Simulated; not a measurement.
# CH6HfO3S: a spread of methods and bases, part 2 of 2

Gaussian basis; the settings change from run to run. The steps go on from the part before.

## Step 7: PBEsol/def2-SVP

This run has coordinates scaled by 1.25, D3(BJ) dispersion.

The input, in.yaml:

```yaml
crystal:
  periodic: [false, false, false]
  atoms:
    - {symbol: C, position_ang: [-2.517268, 0.162215, 1.275174]}
    - {symbol: S, position_ang: [-1.712330, -1.551772, -0.000396]}
    - {symbol: Hf, position_ang: [1.023485, -0.329029, -0.684058]}
    - {symbol: O, position_ang: [2.198464, 0.047110, 1.387483]}
    - {symbol: O, position_ang: [2.123619, -1.931044, -2.090869]}
    - {symbol: O, position_ang: [0.648095, 1.792919, -1.755250]}
    - {symbol: H, position_ang: [-3.666249, -0.270941, 1.865388]}
    - {symbol: H, position_ang: [-1.639476, 0.514031, 2.257702]}
    - {symbol: H, position_ang: [-2.804306, 1.249662, 0.506200]}
    - {symbol: H, position_ang: [2.957273, -0.243202, 2.256585]}
    - {symbol: H, position_ang: [2.660394, -2.398725, -3.043838]}
    - {symbol: H, position_ang: [0.728312, 2.958788, -1.974108]}
basis:
  gaussian: {orbitals: def2-SVP}
hamiltonian: {xc: {name: PBEsol}, dispersion: d3bj}
```

Launch:

```
$ dft run in.yaml --threads 4 --pin off --events-out ev --progress --plain --max-ram 11315MiB
```

Standard output:

```text
Functional definition: PBEsol
  name "PBEsol"
  cite "Perdew et al., Phys. Rev. Lett. 100, 136406 (2008) doi:10.1103/PhysRevLett.100.136406"
  cite "Perdew, Burke & Ernzerhof, Phys. Rev. Lett. 77, 3865 (1996) doi:10.1103/PhysRevLett.77.3865"
  parent pbesol
  exchange = pbesol_x
  correlation = pbesol_c
1454 factors; their error is unknown
mean field evaluation 1: about -19320.3878 eV, gradient 1.1e2 eV
mean field evaluation 2: about -18753.4994 eV, gradient 3.5e2 eV
mean field evaluation 4: about -19270.9059 eV, gradient 1.3e2 eV
mean field evaluation 8: about -19346.5295 eV, gradient 3.8e-1 eV
mean field -19346.53003731 eV, -710.9718653220 hartree, gradient 4.5e-5 eV, S^2 0.000000; 0 other end points of the search recorded, 0 dependent functions left out
reference -19346.53011562 eV, -710.9718681998 hartree; 32, 32 occupied and 104, 104 virtual orbitals, 1454 factors
Total energy: -19346.64097798 eV, -710.9759423163 hartree
```

It took 1.3 s on 4 threads of Arm Neoverse V2, shared host.

## Step 8: LC-wPBE/x2c-TZVPPall

Options: multiplicity 3, atoms shaken by 0.08 Å.

The input, in.yaml:

```yaml
crystal:
  periodic: [false, false, false]
  atoms:
    - {symbol: C, position_ang: [-1.975818, 0.034354, 0.895102]}
    - {symbol: S, position_ang: [-1.409801, -1.084515, 0.102531]}
    - {symbol: Hf, position_ang: [0.750352, -0.201164, -0.562426]}
    - {symbol: O, position_ang: [1.620939, -0.055339, 1.111125]}
    - {symbol: O, position_ang: [1.838177, -1.519198, -1.603270]}
    - {symbol: O, position_ang: [0.653703, 1.463486, -1.553444]}
    - {symbol: H, position_ang: [-3.103181, -0.252133, 1.593675]}
    - {symbol: H, position_ang: [-1.280598, 0.475031, 1.698899]}
    - {symbol: H, position_ang: [-2.292601, 0.980784, 0.338826]}
    - {symbol: H, position_ang: [2.394643, -0.149990, 1.735487]}
    - {symbol: H, position_ang: [2.168491, -1.818779, -2.483961]}
    - {symbol: H, position_ang: [0.567575, 2.342881, -1.572220]}
basis:
  gaussian: {orbitals: x2c-TZVPPall}
magnetization: {spin_polarized: true, initial_magnetization: 2}
hamiltonian: {xc: {name: LC-wPBE}}
output: {forces: true}
```

The command is unchanged.

Standard output, shortened:

```text
Functional definition: LC-wPBE
  name "LC-wPBE"
  cite "Vydrov & Scuseria, J. Chem. Phys. 125, 234109 (2006) doi:10.1063/1.2409292"
  cite "Heyd & Scuseria, J. Chem. Phys. 120, 7274 (2004) doi:10.1063/1.1668634"
  cite "Ernzerhof & Perdew, J. Chem. Phys. 109, 3313 (1998) doi:10.1063/1.476928"
  cite "Perdew, Burke & Ernzerhof, Phys. Rev. Lett. 77, 3865 (1996) doi:10.1103/PhysRevLett.77.3865"
  parent pbe
[...]
2074 factors; their error is unknown
538 factors; integrals over basis functions are off by at most 6.1e-5 eV
[...]
mean field -428493.01895805 eV, -15746.8280037084 hartree, gradient 1.2e-6 eV, S^2 2.011397; 6 other end points of the search recorded, 0 dependent functions left out
[...]
reference -428493.01895807 eV, -15746.8280037090 hartree; 63, 61 occupied and 284, 286 virtual orbitals, 2074 factors
Total energy: -428493.01895807 eV, -15746.8280037090 hartree
[...]
Atom 2 at     0.750352    -0.201164    -0.562426 Å, force     1.828979    -0.318411    -1.574113 eV/Å
Atom 3 at     1.620939    -0.055339     1.111125 Å, force     2.125794    -0.162734     2.417390 eV/Å
Atom 4 at     1.838177    -1.519198    -1.603270 Å, force     0.391071    -0.085751    -1.462097 eV/Å
Atom 5 at     0.653703     1.463486    -1.553444 Å, force     0.257613    -4.609340    -0.003539 eV/Å
Atom 6 at    -3.103181    -0.252133     1.593675 Å, force     2.805259     0.685932    -1.857853 eV/Å
Atom 7 at    -1.280598     0.475031     1.698899 Å, force    -0.780958    -0.568172    -1.117789 eV/Å
Atom 8 at    -2.292601     0.980784     0.338826 Å, force     0.492288    -1.130484     0.357908 eV/Å
Atom 9 at     2.394643    -0.149990     1.735487 Å, force    -1.815368     0.190421    -1.470042 eV/Å
Atom 10 at     2.168491    -1.818779    -2.483961 Å, force    -0.734816     0.502063     1.664597 eV/Å
Atom 11 at     0.567575     2.342881    -1.572220 Å, force    -0.434796     4.762401    -0.201079 eV/Å
Dipole moment:    -0.334999     0.378522     0.321796 e Å
```

Run time: 71 s. Hardware: 4 threads of Arm Neoverse V2, shared host; peak memory 2.8 GiB.

Largest force 16.135 eV/Å, dipole 2.88 D, ⟨S²⟩ 2.011.

## Step 9: wPBEh/def2-SVP

This run has charge -1, multiplicity 2, relativity set to none.

The input, in.yaml:

```yaml
crystal:
  periodic: [false, false, false]
  atoms:
    - {symbol: C, position_ang: [-2.013815, 0.129772, 1.020139]}
    - {symbol: S, position_ang: [-1.369864, -1.241418, -0.000317]}
    - {symbol: Hf, position_ang: [0.818788, -0.263223, -0.547246]}
    - {symbol: O, position_ang: [1.758772, 0.037688, 1.109987]}
    - {symbol: O, position_ang: [1.698895, -1.544836, -1.672695]}
    - {symbol: O, position_ang: [0.518476, 1.434336, -1.404200]}
    - {symbol: H, position_ang: [-2.932999, -0.216753, 1.492310]}
    - {symbol: H, position_ang: [-1.311581, 0.411225, 1.806161]}
    - {symbol: H, position_ang: [-2.243445, 0.999730, 0.404960]}
    - {symbol: H, position_ang: [2.365818, -0.194562, 1.805268]}
    - {symbol: H, position_ang: [2.128315, -1.918980, -2.435070]}
    - {symbol: H, position_ang: [0.582650, 2.367031, -1.579286]}
basis:
  gaussian: {orbitals: def2-SVP}
total_charge: -1
magnetization: {spin_polarized: true, initial_magnetization: 1}
hamiltonian: {xc: {name: wPBEh}, pseudopotentials: {relativity: none}}
output: {forces: true}
```

The command is unchanged.

Standard output, shortened:

```text
Functional definition: wPBEh
  name "wPBEh"
  cite "Heyd, Scuseria & Ernzerhof, J. Chem. Phys. 118, 8207 (2003) doi:10.1063/1.1564060"
  cite "Krukau, Vydrov, Izmaylov & Scuseria, J. Chem. Phys. 125, 224106 (2006) doi:10.1063/1.2404663"
  cite "Heyd & Scuseria, J. Chem. Phys. 120, 7274 (2004) doi:10.1063/1.1668634"
  cite "Ernzerhof & Perdew, J. Chem. Phys. 109, 3313 (1998) doi:10.1063/1.476928"
  cite "Perdew, Burke & Ernzerhof, Phys. Rev. Lett. 77, 3865 (1996) doi:10.1103/PhysRevLett.77.3865"
  parent pbe
[...]
1328 factors; integrals over basis functions are off by at most 1.3e-3 eV
119 factors; integrals over basis functions are off by at most 3.6e-7 eV
[...]
mean field -19403.40773381 eV, -713.0620821153 hartree, gradient 7.2e-6 eV, S^2 0.750702; 6 other end points of the search recorded, 0 dependent functions left out
[...]
Atom 2 at     0.818788    -0.263223    -0.547246 Å, force     1.728483     0.640160    -0.479801 eV/Å
Atom 3 at     1.758772     0.037688     1.109987 Å, force    -0.514541     0.138448     0.300556 eV/Å
Atom 4 at     1.698895    -1.544836    -1.672695 Å, force    -0.478722    -0.563204     0.133297 eV/Å
Atom 5 at     0.518476     1.434336    -1.404200 Å, force    -0.602037    -0.096208    -0.025668 eV/Å
Atom 6 at    -2.932999    -0.216753     1.492310 Å, force    -0.340447    -0.086589     0.183270 eV/Å
Atom 7 at    -1.311581     0.411225     1.806161 Å, force     0.265360     0.154446     0.228847 eV/Å
Atom 8 at    -2.243445     0.999730     0.404960 Å, force    -0.041190     0.337628    -0.159821 eV/Å
Atom 9 at     2.365818    -0.194562     1.805268 Å, force     0.326532    -0.100866     0.129778 eV/Å
Atom 10 at     2.128315    -1.918980    -2.435070 Å, force     0.227304     0.039709    -0.248031 eV/Å
Atom 11 at     0.582650     2.367031    -1.579286 Å, force     0.184214     0.326258    -0.016765 eV/Å
Dipole moment:    -0.466612     0.075312     0.267176 e Å
```

Run time: 14 s. Hardware: 4 threads of Arm Neoverse V2, shared host; peak memory 0.68 GiB.

Largest force 1.905 eV/Å, ⟨S²⟩ 0.751.

## Step 10: All runs side by side

```tsv
level	charge	multiplicity	geometry	functions	energy (eV)	time
wB97X-V/ANO-RCC-VTZP	0	1	relaxed	342	-428503.247	5.4 min
CAM-B3LYP/def2-TZVPP	0	1	relaxed	306	-19425.632	5 s
B3LYP/def2-mTZVPP	0	1	relaxed	184	-19429.049	3.5 s
PBEsol/def2-SVPD	0	1	shaken	199	-19353.053	11 s
HF/x2c-TZVPPall	0	1	relaxed	347	-428314.399	14 s
PBEsol/def2-SVP	0	1	scaled	136	-19346.641	1.3 s
LC-wPBE/x2c-TZVPPall	0	3	shaken	347	-428493.019	71 s
wPBEh/def2-SVP	-1	2	relaxed	136	-19403.408	14 s
```

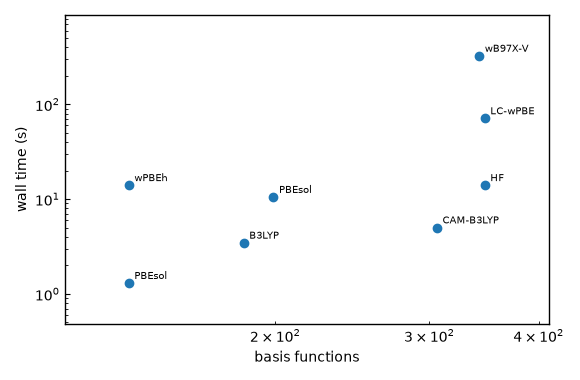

Wall time against the number of basis functions (shared host).

## Step 11: Summary of results

This closing draws on all 2 parts.

| quantity | value |
| --- | --- |
| runs | 8 |
| quickest | PBEsol/def2-SVP, 1.3 s |
| slowest | wB97X-V/ANO-RCC-VTZP, 5.4 min |
| spread of total energies, same state and geometry | 409077.6 eV |
| dipole, same state and geometry | 2.97 to 3.18 D |

**Reading.** Run time spans a factor of 250, from PBEsol/def2-SVP to wB97X-V/ANO-RCC-VTZP. The jobs differ in tasks and options as well as level. Total energies at one charge and spin differ by 409078 eV between levels, so only differences within one level mean anything. Some of these runs are scalar-relativistic and others not, which shifts the totals of all-electron atoms past neon by several eV an atom and more; core potentials, where a basis has them, take the core out of the total altogether. At the PBE0-D4/def2-TZVP geometry and in the same state, the sound runs without point charges leave forces up to 1.13 eV/Å (HF/x2c-TZVPPall).
